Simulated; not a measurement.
# Angle-resolved view of monolayer SnO, strain +4 %, part 3 of 3

Aim: the bands that angle-resolved photoemission would see on monolayer SnO, strain +4 %, and the vacuum level. Spin–orbit coupling is left out of the bands unless a step names it.

DFT, PBEsol, plane-wave PAW, scalar-relativistic; PAW set soft_1.

So far, gap on the k-mesh (eV): step 2 (relaxing the atoms) 2.36.

### Step 3. Bands by layer (continued)

Sums over each group's atoms; left-over states aren't shared out by site. Site centres, by row:

| group | element | shell | occupied states | centre of occupied part (eV) | centre up to the window's top (eV) |
| --- | --- | --- | --- | --- | --- |
| layer 1 | Sn | 5s | 1.706 | -4.969 | -3.871 |
| layer 1 | Sn | 5p | 1.482 | -5.032 | 1.455 |
| layer 1 | Sn | 4d | 9.995 | -20.25 | -20.25 |
| layer 2 | O | 2s | 3.577 | -16.6 | -14.76 |
| layer 2 | O | 2p | 9.921 | -3.487 | -2.563 |
| layer 3 | Sn | 5s | 1.706 | -4.972 | -3.874 |
| layer 3 | Sn | 5p | 1.482 | -5.031 | 1.459 |
| layer 3 | Sn | 4d | 9.995 | -20.26 | -20.25 |

Table of broadened DOS, unweighted empty DOS by E, zero at the valence-band maximum; read off at these points:

| E (eV) | broadened DOS, unweighted empty DOS (states/eV/cell) |
| --- | --- |
| 1.50 | 8.0e-5 |
| 2.00 | 0.0532 |
| 2.50 | 1.02 |
| 3.00 | 2.85 |
| 3.44 | 3.20 |
| 3.50 | 3.18 |
| 4.00 | 1.70 |
| 4.50 | 1.66 |
| 5.00 | 4.42 |
| 5.14 | 4.88 |

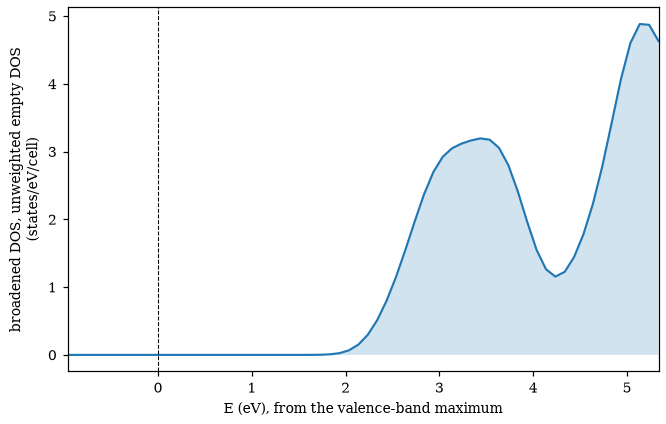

Broadened DOS, unweighted empty DOS against E.

Recipe: projected DOS times atomic cross section and asymmetry factor (linear light, 54.7° from the polarisation), occupied states only, Fermi edge at 77 K, a Lorentzian width of 0.2 eV growing by 0.08 eV per eV of binding energy, and a resolution of 0.15 eV. Each atom is damped by exp[−depth/(λ cos θ)], θ = 30° from the normal, λ from the universal curve. Curves are cut 10 eV under the photon energy, above any shell that the free atom's threshold puts out of reach, or at the lower edge of the window: 11.2 eV at 21.2 eV, 22.5 eV at 150 eV, 22.5 eV at 1486.7 eV, 22.5 eV at 8047.8 eV and 22.5 eV at 9251.7 eV. Matrix elements of the solid and inelastic losses aren't modelled, nor non-dipole terms, which matter above 3 keV.

How the area divides among the shells (%):

| shell | 21.2 eV | 150 eV | 1486.7 eV | 8047.8 eV | 9251.7 eV |
| --- | --- | --- | --- | --- | --- |
| Sn 5s | 0.1 | 3.0 | 2.7 | 17.7 | 20.9 |
| Sn 5p | 5.6 | 1.0 | 1.4 | 5.1 | 5.5 |
| Sn 4d | 0.0 | 30.6 | 90.9 | 71.4 | 67.6 |
| O 2s | 0.0 | 22.7 | 4.2 | 5.6 | 5.8 |
| O 2p | 94.3 | 42.7 | 0.8 | 0.2 | 0.2 |

Cross sections used, in Mb an electron:

| shell | 21.2 eV | 150 eV | 1486.7 eV | 8047.8 eV | 9251.7 eV |
| --- | --- | --- | --- | --- | --- |
| Sn 5s | 0.0091 | 0.020 | 6.1e-4 | 2.4e-5 | 1.8e-5 |
| Sn 5p | 0.64 | 0.0077 | 3.7e-4 | 7.9e-6 | 5.4e-6 |
| Sn 4d | - | 0.036 | 0.0037 | 1.7e-5 | 1.0e-5 |
| O 2s | - | 0.15 | 9.4e-4 | 7.3e-6 | 4.8e-6 |
| O 2p | 2.7 | 0.098 | 6.3e-5 | 9.4e-8 | 5.3e-8 |

Regions along c: top from 9.7 to 14.0 Å, middle from 8.3 to 9.5 Å. The top region's edge passes close to a layer, so the weights are only a guide.

States with weight above 0.08 nearest the zero at S of the zone, within the window kept, -6.8 to 6.1 eV (levels that the program groups as degenerate share a row):

| E (eV) | weight, total | weight, top | weight, middle |
| --- | --- | --- | --- |
| -3.81 | 1.00 | 0.14 | 0.60 |
| -3.81 | 1.00 | 0.14 | 0.60 |
| -3.40 | 1.00 | 0.08 | 0.79 |
| -3.40 | 1.00 | 0.05 | 0.79 |
| -0.61 | 1.00 | 0.10 | 0.36 |
| -0.61 | 1.00 | 0.50 | 0.36 |
| 3.11 | 1.00 | 0.14 | 0.22 |
| 3.12 | 1.00 | 0.61 | 0.21 |
| 5.10 | 1.00 | 0.13 | 0.50 |
| 5.11 | 1.00 | 0.29 | 0.50 |

States with weight above 0.08 nearest the zero at Γ of the zone, within the window kept, -6.8 to 6.1 eV (levels that the program groups as degenerate share a row):

| E (eV) | weight, total | weight, top | weight, middle |
| --- | --- | --- | --- |
| -4.93 | 1.00 | 0.06 | 0.79 |
| -4.77 | 1.00 | 0.07 | 0.77 |
| -3.93 | 1.00 | 0.38 | 0.20 |
| -2.85 | 1.00 | 0.04 | 0.86 |
| -2.10 | 1.00 | 0.09 | 0.65 |
| -1.14 | 1.00 | 0.03 | 0.89 |
| -0.07 | 1.00 | 0.25 | 0.41 |
| 2.38 | 1.00 | 0.25 | 0.41 |
| 2.46 | 1.00 | 0.21 | 0.49 |
| 4.99 | 1.00 | 0.13 | 0.04 |

States with weight above 0.08 nearest the zero at N of the zone, within the window kept, -6.8 to 6.1 eV (levels that the program groups as degenerate share a row):

| E (eV) | weight, total | weight, top | weight, middle |
| --- | --- | --- | --- |
| -4.05 | 1.00 | 0.17 | 0.51 |
| -3.49 | 1.00 | 0.15 | 0.53 |
| -1.85 | 1.00 | 0.02 | 0.91 |
| -1.22 | 1.00 | 0.36 | 0.23 |
| -0.71 | 1.00 | 0.01 | 0.93 |
| -0.61 | 1.00 | 0.38 | 0.23 |
| 2.87 | 1.00 | 0.37 | 0.19 |
| 2.95 | 1.00 | 0.42 | 0.11 |
| 4.98 | 1.00 | 0.38 | 0.21 |
| 5.30 | 1.00 | 0.38 | 0.21 |

States with weight above 0.08 nearest the zero at P of the zone, within the window kept, -6.8 to 6.1 eV (levels that the program groups as degenerate share a row):

| E (eV) | weight, total | weight, top | weight, middle |
| --- | --- | --- | --- |
| -4.05 | 1.00 | 0.17 | 0.51 |
| -3.49 | 1.00 | 0.15 | 0.53 |
| -1.85 | 1.00 | 0.02 | 0.91 |
| -1.22 | 1.00 | 0.36 | 0.23 |
| -0.71 | 1.00 | 0.01 | 0.93 |
| -0.61 | 1.00 | 0.38 | 0.23 |
| 2.87 | 1.00 | 0.37 | 0.19 |
| 2.95 | 1.00 | 0.42 | 0.11 |
| 4.98 | 1.00 | 0.38 | 0.21 |
| 5.30 | 1.00 | 0.38 | 0.21 |

The largest force component on a free atom is 0.037 eV/Å, a little over the usual target of 0.03 eV/Å.

### Step 4. What came out

```
ionisation potential          : 5.16 eV
electron affinity (Kohn–Sham) : 2.80 eV
```

In words: The valence top of monolayer SnO, strain +4 % lies 5.16 eV below the vacuum and the lowest empty level 2.80 eV. The gap on the path is indirect, from a point between P and Γ to Γ. At 21.2 eV the valence spectrum has its highest listed peaks within 10.8 eV at 0.1 eV (O 2p), 1.0 eV (O 2p), 2.5 eV (O 2p), 3.2 eV (O 2p) and 3.9 eV (O 2p). At 1486.7 eV the valence spectrum has its highest listed peaks within 13 eV at 0.2 eV (Sn 5s), 0.6 eV (Sn 5s), 1.1 eV (mixed, Sn 5s leading), 4.3 eV (mixed, Sn 5p leading) and 6.7 eV (Sn 5s), and the deeper Sn 4d line at 20.3 eV is higher still (without the spin–orbit splitting that a measurement shows). The shell named is the one with most of the intensity, cross sections included, not always the one with most states there. In the main run, from 1486.7 eV towards hard X-rays the Sn 5s share grows by 18 points, as its cross section falls more slowly with photon energy than those of the shells it gains on. The strain counts from the parent's lattice, not from this functional's own. Where the k-mesh misses a band edge that the path finds, ionisation potential and affinity are moved to the path's edges (step: bands). Semilocal functionals put filled localised shells such as Sn 4d too near the top of the filled states. Spin–orbit coupling is left out, which matters for the heavy atoms here. The affinity uses the Kohn–Sham gap, which is too small, so the true affinity is lower and the true ionisation potential usually higher.

Wall times of the underlying runs (SnO, 4 atoms, cutoff 420 eV), all on 4 threads of Arm Neoverse V1, shared host:

| run | level | k-mesh | wall time |
| --- | --- | --- | --- |
| relaxation of atoms | PBEsol+D3(BJ) | 6×6×1 | 11 s |
| SCF, states at listed k-points and DOS | PBEsol | 8×8×1 | 13 s |

[Logs are printed without paths, hosts, clocks, repeated set-up lines and the standing remarks that a program may print on its own settings, such as how far it seeks lower states.]

[Hosts, paths, dates, database ids (printed as entryN), source tags and the programs' standing remarks are cut or masked in the printed files.]

[Maps of the electrostatic potential energy from the program leave out the sawtooth potential of an applied field or a dipole correction, so their vacuum need not be flat; work functions include it.]
